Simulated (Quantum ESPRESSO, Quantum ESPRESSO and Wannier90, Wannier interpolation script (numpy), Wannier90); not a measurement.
# Strain and the Hall conductivities of MoP

How sensitive is the Hall response of MoP to the lattice?

Program: Quantum ESPRESSO and Wannier90. Level of theory: PBE, plane waves, spinors with spin–orbit coupling; Wannier interpolation. Results are calculated unless marked as measured.

### 1. Set-up

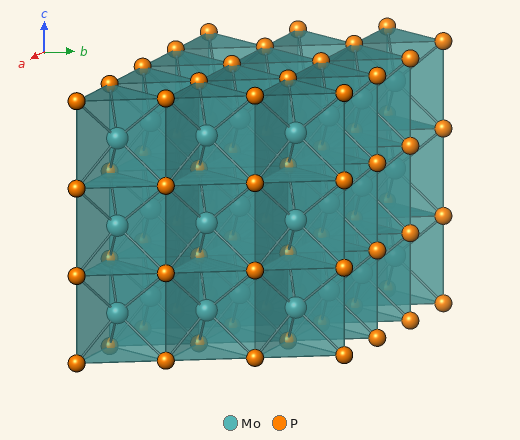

The cell as given, slightly off an axis (molybdenum teal, phosphorus orange). 3×2×2 cells are drawn. Some periodic images of atoms are drawn too.

The cell is taken from the Crystallography Open Database. 

### 2. Self-consistent run, Quantum ESPRESSO

Without spin–orbit coupling the spin Hall conductivity of a non-magnetic crystal vanishes, so the run uses two-component states. It also sets the energy scale for the windows of the Wannier step.

scf.in reads:

```
&control
  calculation = 'scf', prefix = 'w', outdir = './tmp', pseudo_dir = './pseudo'
/
&system
  ibrav = 0, nat = 2, ntyp = 2
  ecutwfc = 68
  occupations = 'smearing', smearing = 'fd', degauss = 0.003675
  nbnd = 37
  noncolin = .true., lspinorb = .true.
/
&electrons
  conv_thr = 1e-09, mixing_beta = 0.4, mixing_mode = 'plain', electron_maxstep = 100
/
CELL_PARAMETERS angstrom
 3.22300000 0.00000000 0.00000000
 -1.61150000 2.79119988 0.00000000
 0.00000000 0.00000000 3.19100000
ATOMIC_SPECIES
 Mo 1.0 Mo.upf
 P 1.0 P.upf
ATOMIC_POSITIONS crystal
 Mo 0.00000000 0.00000000 0.00000000
 P 0.33333333 0.66666667 0.50000000
K_POINTS automatic
 8 8 7 0 0 0
```

Started as:

```sh
OMP_NUM_THREADS=1 mpirun -n 4 pw.x -nk 4 -in scf.in > scf.out
```

The program printed:

```text
[excerpt: banner, timings and solver notes left out]
Program PWSCF v.7.5 starts
     bravais-lattice index     =            0
     lattice parameter (alat)  =       6.0906  a.u.
     unit-cell volume          =     193.7201 (a.u.)^3
     number of atoms/cell      =            2
     number of atomic types    =            2
     number of electrons       =        19.00
     number of Kohn-Sham states=           37
[...]
Called by electrons:
     Called by c_bands:
     Called by *egterg:
     Called by h_psi:
                                        0.00s GPU  (     362 calls)
     General routines
     Parallel routines
=------------------------------------------------------------------------------=
   JOB DONE.
=------------------------------------------------------------------------------=
=------------------------------------------------------------------------------=
   JOB DONE.
=------------------------------------------------------------------------------=
[key lines of the parts left out:]
!    total energy              =    -154.49598041 Ry
the Fermi energy is    17.4673 ev
convergence has been achieved in   9 iterations
```

Elapsed: 16 s, on 4 MPI ranks of Arm Neoverse V1, shared host.

Read from the output:

```
Fermi energy : 17.47 eV
```

The run, held to time reversal, converged; its Fermi energy lies at 17.47 eV on this program's zero.

### 3. Non-self-consistent run

This interface needs every point of a uniform mesh, without symmetry, and many empty states for the outer window.

nscf.in reads:

```
&control
  calculation = 'nscf', prefix = 'w', outdir = './tmp', pseudo_dir = './pseudo', verbosity = 'low'
/
&system
  ibrav = 0, nat = 2, ntyp = 2
  ecutwfc = 68
  occupations = 'smearing', smearing = 'fd', degauss = 0.003675
  nbnd = 62
  noncolin = .true., lspinorb = .true.
  nosym = .true., noinv = .true.
/
&electrons
  conv_thr = 1e-09, mixing_beta = 0.4, mixing_mode = 'plain', electron_maxstep = 100, diago_full_acc = .true.
/
CELL_PARAMETERS angstrom
 3.22300000 0.00000000 0.00000000
 -1.61150000 2.79119988 0.00000000
 0.00000000 0.00000000 3.19100000
ATOMIC_SPECIES
 Mo 1.0 Mo.upf
 P 1.0 P.upf
ATOMIC_POSITIONS crystal
 Mo 0.00000000 0.00000000 0.00000000
 P 0.33333333 0.66666667 0.50000000
K_POINTS crystal
100
 0.0000000000 0.0000000000 0.0000000000 0.01000000
 0.0000000000 0.0000000000 0.2500000000 0.01000000
 0.0000000000 0.0000000000 0.5000000000 0.01000000
 ... (the rest of the uniform mesh)
```

Started as:

```sh
OMP_NUM_THREADS=1 mpirun -n 4 pw.x -nk 4 -in nscf.in > nscf.out
```

The program printed:

```text
[excerpt: banner, timings and solver notes left out]
[banner, memory and clock lines left out]
     bravais-lattice index     =            0
     lattice parameter (alat)  =       6.0906  a.u.
     unit-cell volume          =     193.7201 (a.u.)^3
     number of atoms/cell      =            2
     number of atomic types    =            2
     number of electrons       =        19.00
     number of Kohn-Sham states=           62
     kinetic-energy cutoff     =      68.0000  Ry
     charge density cutoff     =     272.0000  Ry
[...]
Dense  grid:    14659 G-vectors     FFT dimensions: (  32,  32,  32)
     The potential is recalculated from file :
     ./tmp/w.save/charge-density
     Starting wfcs are   28 randomized atomic wfcs +   34 random wfcs
     Band Structure Calculation
     End of band structure calculation
     Number of k-points >= 100: set verbosity='high' to print the bands.
     the Fermi energy is    17.4670 ev
     (compare with:    17.4673 eV, computed in scf)
     XML data file, pseudopotentials, collected wavefunctions
                                        0.00s GPU  (    1208 calls)
                                        0.00s GPU  (    1208 calls)
```

Run time: 75 s. Hardware: 4 MPI ranks; 5 min of CPU time.

### 4. The interface to Wannier90

Overlaps between neighbouring points give spreads and the position operator; the spin matrices serve the spin current.

pw2wan.in reads:

```
&inputpp
  outdir = './tmp', prefix = 'w', seedname = 'w'
  write_mmn = .true., write_amn = .true., write_spn = .true., spn_formatted = .true.
/
```

Started as:

```sh
OMP_NUM_THREADS=1 mpirun -n 4 pw2wannier90.x -in pw2wan.in > pw2wannier90.out
```

The program printed:

```text
[excerpt: banner, timings and solver notes left out]
[banner, memory and clock lines left out]
     Reading nscf_save data
     ./tmp/w.save/
     IMPORTANT: XC functional enforced from input :
     Exchange-correlation= PBE
                           (   1   4   3   4   0   0   0)
     Any further DFT definition will be discarded
     Please, verify this is what you really want
     Reading collected, re-writing distributed wavefunctions
      Spin CASE ( non-collinear )
  Wannier mode is: standalone
  -----------------
  *** Reading nnkp
  -----------------
[...]
0.000000    0.000000    0.000000  1  1  1    1.000000
[... cut ...]
  *** Compute  A projections
  Number of local k points =      100
  AMN calculated
  ---------------
  *** Compute  M
  ---------------
  Number of local k points =      100
  MMN calculated
  ------------------
  *** Compute  Spin
  ------------------
  Number of local k points =      100
  SPIN calculated
  *** Orbital terms are not computed
  *** SHC terms are not computed
  ----------------
  *** Write bands
  ----------------
  *** Plot info is not printed
  *** Parity info is not printed
  ------------
  *** Stop pp
  ------------
     Internal routines:
     Internal routines:
```

It took 21 s on 4 MPI ranks; 84 s of CPU time.

### 5. Subspace and localisation

Wannier90 first disentangles the subspace, then fixes the gauge.

w.win reads:

```
num_wann = 26
num_bands = 54
exclude_bands = 1-8
dis_win_max = 49.99
dis_froz_max = 20.47
dis_num_iter = 200
dis_conv_tol = 1e-7
dis_mix_ratio = 0.8
num_iter = 200
conv_tol = 1e-6
conv_window = 4
num_print_cycles = 50
guiding_centres = true
spinors = true
spn_formatted = true
write_u_matrices = true
begin projections
f=0.000000,0.000000,0.000000:s;p;d
f=0.333333,0.666667,0.500000:s;p
end projections
begin unit_cell_cart
ang
 3.22300000 0.00000000 0.00000000
 -1.61150000 2.79119988 0.00000000
 0.00000000 0.00000000 3.19100000
end unit_cell_cart
begin atoms_frac
Mo 0.00000000 0.00000000 0.00000000
P 0.33333333 0.66666667 0.50000000
end atoms_frac
mp_grid = 5 5 4
begin kpoints
 0.0000000000 0.0000000000 0.0000000000
 0.0000000000 0.0000000000 0.2500000000
 0.0000000000 0.0000000000 0.5000000000
 ... (the rest of the uniform mesh)
end kpoints
```

Started as:

```sh
OMP_NUM_THREADS=1 mpirun -n 4 wannier90.x w > wannier90.out
```

The program printed:

```text
[excerpt: banners, tables of k-points and intermediate centres left out]
                                    SYSTEM
                                    ------
                              Lattice Vectors (Ang)
                    a_1     3.223000   0.000000   0.000000
                    a_2    -1.611500   2.791200   0.000000
                    a_3     0.000000   0.000000   3.191000
                   Unit Cell Volume:      28.70635  (Ang^3)
                        Reciprocal-Space Vectors (Ang^-1)
                    b_1     1.949483   1.125535  -0.000000
[...]
 All done: wannier90 exiting
```

This step gave:

```
gauge-invariant spread : 23.88 Å²
diagonal spread        : 0.01737 Å²
off-diagonal spread    : 6.793 Å²
total spread           : 30.69 Å²
```

Interpolated by postw90 (geninterp) along a path through the zone, the model misses the run's bands near the Fermi energy by 16 meV r.m.s. (106 meV at most).

### 6. Interpolation on dense meshes

The spin Berry curvature peaks sharply where spin–orbit coupling splits states near the Fermi energy, so the sum is repeated on finer meshes, and a temperature smooths the occupation step.

A script takes Wannier90's subspace and gauge as they are, with no iterations of its own, and reads the exact spin matrices. Pairs of states closer than 0.02 eV are damped in the spin and orbital sums (the key broadening serves the optics alone). Meshes are rounded to multiples of the Wannier mesh, and the results are averaged over the point group, which imposes its zeros and equalities. The key l_leaves_out drops the listed p shells from the orbital operator. 

berry.in reads:

```
seed = w
model = wannier90
reduce_mesh = true
fermi_energy = 17.46732
temperature = 300
threads = 4
electrons = 11
meshes = 30 30 24  60 60 48  95 95 76
outer_window = 3.27 49.99
frozen_window = 3.27 20.47
l_leaves_out = 2  # p shells of the metals
broadening = 0.05
plane = -0.0 -0.5 -0.5  0 1 0  0 0 1
plane_points = 61
node_window = 0.2
node_mesh = 14
```

Started as:

```sh
python berry.py berry.in
```

The program printed:

```text
Wannier interpolation of Berry-phase quantities

 bands 54, functions 26, k-points 100 (5 5 4), neighbours 8
 states in the outer window: 50 to 52; frozen: 14 to 18
 subspace: Omega_I = 23.8847 A^2 [...]; least singular value of the projections 1.13e-01; [...]; share on the trial orbitals 0.9525
 total spread 30.6948 A^2
   n      centre (A)                     spread (A^2)
   1    0.1799    0.5376   -0.0672     1.3222
   2    0.1835    0.5370   -0.0739     1.3231
   3    0.0047    0.3535    0.6692     1.3531
   4    0.0136    0.3557    0.6652     1.3525
   5   -0.5993    0.4571   -0.2774     1.3530
   6   -0.5980    0.4629   -0.2582     1.3540
[...]
sums are averaged over 24 operations of the point group (12 with time reversal)
 Fermi level of the model for 11 electrons at 300 K: 17.3811 eV (-86 meV from the typed one)
 model ready after 4 s

 anomalous Hall conductivity at the Fermi level (S/cm)
   mesh            T = 0: yz          zx          xy    |  T: yz          zx          xy       seconds   points summed
   30   30   24          0.0         0.0         0.0  |         0.0         0.0         0.0       7.4     21600
   60   60   48          0.0         0.0         0.0  |         0.0         0.0         0.0       4.7     13300
   95   95   76          0.0         0.0         0.0  |         0.0         0.0         0.0      13.5     40000
 mesh 30 30 24: spin Hall z:xy x:yz y:zx     260.4     247.7     148.2; orbital    1667.4    2460.2    3159.4; Nernst   0.000   0.000   0.000
 mesh 60 60 48: spin Hall z:xy x:yz y:zx     254.7     232.3     101.0; orbital    1674.4    2460.7    3161.1; Nernst   0.000   0.000   0.000
 mesh 95 95 76: spin Hall z:xy x:yz y:zx     254.6     235.7      91.3; orbital    1677.2    2460.5    3159.6; Nernst   0.000   0.000   0.000
 largest part removed by the averaging on the shifted mesh 30 30 24 (noise of model and mesh): ahc 1, shc 30, ohc 19

 at the Fermi level, T = 300 K: states below 11.000, density of states 0.781 /eV a cell
[...]
plasma energies xx yy zz (eV):    5.111    5.111    5.962
[...]
spin Hall conductivity ((hbar/e) S/cm); rows current, columns field
   x         0.0        0.0        0.0
             0.0        0.0      235.7
             0.0      -91.3        0.0
   y         0.0        0.0     -235.7
             0.0        0.0        0.0
            91.3        0.0        0.0
   z         0.0      254.6        0.0
          -254.6        0.0        0.0
             0.0        0.0        0.0
 orbital (atom-centred) Hall conductivity ((hbar/e) S/cm); rows current, columns field
   x         0.0        0.0        0.0
             0.0        0.0     2460.5
             0.0    -3159.6        0.0
   y         0.0        0.0    -2460.5
             0.0        0.0        0.0
          3159.6        0.0        0.0
   z         0.0     1677.2        0.0
         -1677.2        0.0        0.0
             0.0        0.0        0.0
[...]
curvature map on 61 x 61 points: largest |Omega| x y z (A^2)       12.1       28.1       48.7

 touching points of neighbouring bands within 0.2 eV: 6 found (1 s; the search isn't exhaustive)
    k (fractional)              lower band  E-EF (eV)  Chern number
   0.0000  -0.2000   0.0000       11       0.038 line or unresolved
   0.0000   0.2000   0.0000       11       0.038 line or unresolved
   0.2000   0.0000   0.0000       11       0.038 line or unresolved
  -0.2000   0.0000   0.0000       11       0.038 line or unresolved
  -0.2000   0.2000   0.0000       11       0.038 line or unresolved
   0.2000  -0.2000   0.0000       11       0.038 line or unresolved

 done after 34 s
```

It took 35 s on 4 threads; peak memory 0.28 GiB; 2 min of CPU time.

Counting electrons on the dense mesh moves the Fermi energy by -86 meV from the typed one; the mesh and smearing of the self-consistent run and the miss of the model all enter. All sums of the script use the moved value.

The model follows the run's bands within 1.5 eV of the Fermi energy to 16 meV r.m.s. and 106 meV at worst, inside the 50 and 400 meV that were set as limits.

On the meshes from coarse to fine the spin Hall component z:xy at 300 K reads 260, 255 and 255 (hbar/e) S/cm. The last step changes it by under 1 %, so at the Fermi energy the sum has settled for this model.

T = 300 K, mesh [95, 95, 76]. The spin Hall conductivity by shift of the Fermi energy, zero at the neutral filling; values in (hbar/e) S/cm:

| shift of the Fermi energy (eV) | z:xy | x:yz | y:zx |
| --- | --- | --- | --- |
| -1.4 | -73.7 | -255 | -261 |
| -1.2 | -3.50 | -408 | -259 |
| -1.0 | 52.4 | -164 | -179 |
| -0.8 | 111 | 246 | 239 |
| -0.6 | 77.2 | 324 | 268 |
| -0.4 | 158 | 378 | 277 |
| -0.2 | 204 | 297 | 190 |
| 0.0 | 255 | 236 | 91.3 |
| 0.2 | 326 | 196 | 10.2 |
| 0.4 | 328 | 186 | -25.7 |
| 0.6 | 242 | 127 | -29.0 |
| 0.8 | 121 | 21.9 | -33.5 |
| 1.0 | 29.9 | -7.2 | -48.2 |
| 1.2 | -180 | -52.8 | -3.20 |
| 1.4 | -100 | 9.60 | 21.4 |

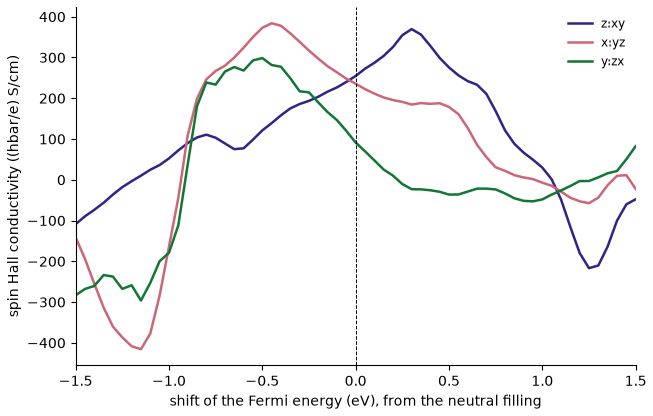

Spin Hall conductivity, plotted against shift of the Fermi energy.

### 7. Self-consistent run, Quantum ESPRESSO

The cell is changed (axial strain -0.040, counted from the unstrained cell), and the chain is run anew.

The cell differs from the one that the last finished run ended in (a 3.223 → 3.289 Å, b 3.223 → 3.289 Å, c 3.191 → 3.063 Å).

Edit scf.in of step 2 so:

```diff
@@ -14,5 +14,5 @@
 CELL_PARAMETERS angstrom
- 3.22300000 0.00000000 0.00000000
- -1.61150000 2.79119988 0.00000000
- 0.00000000 0.00000000 3.19100000
+ 3.28946060 0.00000000 0.00000000
+ -1.64473030 2.84875644 0.00000000
+ 0.00000000 0.00000000 3.06336000
 ATOMIC_SPECIES
@@ -24,2 +24,2 @@
 K_POINTS automatic
- 8 8 7 0 0 0
+ 7 7 7 0 0 0
```

Started as:

```sh
OMP_NUM_THREADS=1 mpirun -n 4 pw.x -nk 4 -in scf.in > scf.out
```

The program printed:

```text
[excerpt: banner, timings and solver notes left out]
[banner, memory and clock lines left out]
     bravais-lattice index     =            0
     lattice parameter (alat)  =       6.2162  a.u.
     unit-cell volume          =     193.7201 (a.u.)^3
     number of atoms/cell      =            2
     number of atomic types    =            2
     number of electrons       =        19.00
     number of Kohn-Sham states=           37
[...]
The total energy is F=E-TS. E is the sum of the following terms:
     one-electron contribution =     -28.37707049 Ry
     hartree contribution      =      25.05350601 Ry
     xc contribution           =     -24.97097396 Ry
     ewald contribution        =    -126.19748655 Ry
     convergence has been achieved in   9 iterations
     XML data file, charge density, pseudopotentials, collected wavefunctions
                                        0.00s GPU  (     298 calls)
                                        0.00s GPU  (     298 calls)
[key lines of the parts left out:]
!    total energy              =    -154.49234075 Ry
the Fermi energy is    17.3226 ev
```

It took 17 s on 4 MPI ranks.

Read from the output:

```yaml
fermi_energy: 17.32 eV
```

The run, held to time reversal, converged; its Fermi energy lies at 17.32 eV on this program's zero.

### 8. Wannier90

Wannier90 is run for this member, with up to 200 localisation steps.

w.win reads:

```
num_wann = 26
num_bands = 54
exclude_bands = 1-8
dis_win_max = 50.47
dis_froz_max = 20.32
dis_num_iter = 200
dis_conv_tol = 1e-7
dis_mix_ratio = 0.8
num_iter = 200
conv_tol = 1e-6
conv_window = 4
num_print_cycles = 50
guiding_centres = true
spinors = true
spn_formatted = true
write_u_matrices = true
begin projections
f=0.000000,0.000000,0.000000:s;p;d
f=0.333333,0.666667,0.500000:s;p
end projections
begin unit_cell_cart
ang
 3.28946060 0.00000000 0.00000000
 -1.64473030 2.84875644 0.00000000
 0.00000000 0.00000000 3.06336000
end unit_cell_cart
begin atoms_frac
Mo 0.00000000 0.00000000 0.00000000
P 0.33333333 0.66666667 0.50000000
end atoms_frac
mp_grid = 5 5 5
begin kpoints
 0.0000000000 0.0000000000 0.0000000000
 0.0000000000 0.0000000000 0.2000000000
 0.0000000000 0.0000000000 0.4000000000
 ... (the rest of the uniform mesh)
end kpoints
```

Started as:

```sh
OMP_NUM_THREADS=1 mpirun -n 4 wannier90.x w > wannier90.out
```

The program printed:

```text
[excerpt: banners, tables of k-points and intermediate centres left out]
                                    SYSTEM
                                    ------
                              Lattice Vectors (Ang)
                    a_1     3.289461   0.000000   0.000000
                    a_2    -1.644730   2.848756   0.000000
                    a_3     0.000000   0.000000   3.063360
                   Unit Cell Volume:      28.70635  (Ang^3)
                        Reciprocal-Space Vectors (Ang^-1)
                    b_1     1.910096   1.102794  -0.000000
[...]
 All done: wannier90 exiting
```

Hardware: 4 MPI ranks.

Numbers from this step:

| Quantity | Value |
| --- | --- |
| gauge-invariant spread | 24.21 Å² |
| diagonal spread | 0.02167 Å² |
| off-diagonal spread | 6.576 Å² |
| total spread | 30.81 Å² |

Interpolated by postw90 (geninterp) along a path through the zone, the model misses the run's bands near the Fermi energy by 21 meV r.m.s. (102 meV at most).

(Continued in part 2 of 2.)

[Logs and program files are shortened in this print: banners, set-up blocks, solver, clock and traceback lines can be left out without a mark of their own.]

[Logs are printed without paths, hosts, clocks, repeated set-up lines and the standing remarks that a program may print on its own settings, such as how far it seeks lower states.]

[Hosts, paths, dates, database ids (printed as entryN), source tags and the programs' standing remarks are cut or masked in the printed files.]

[Where a cell is said to come from a database of computed structures, the database is the Materials Project.]

[Lattice constants of own cells that a recipe calls measured were typed without a cited source.]
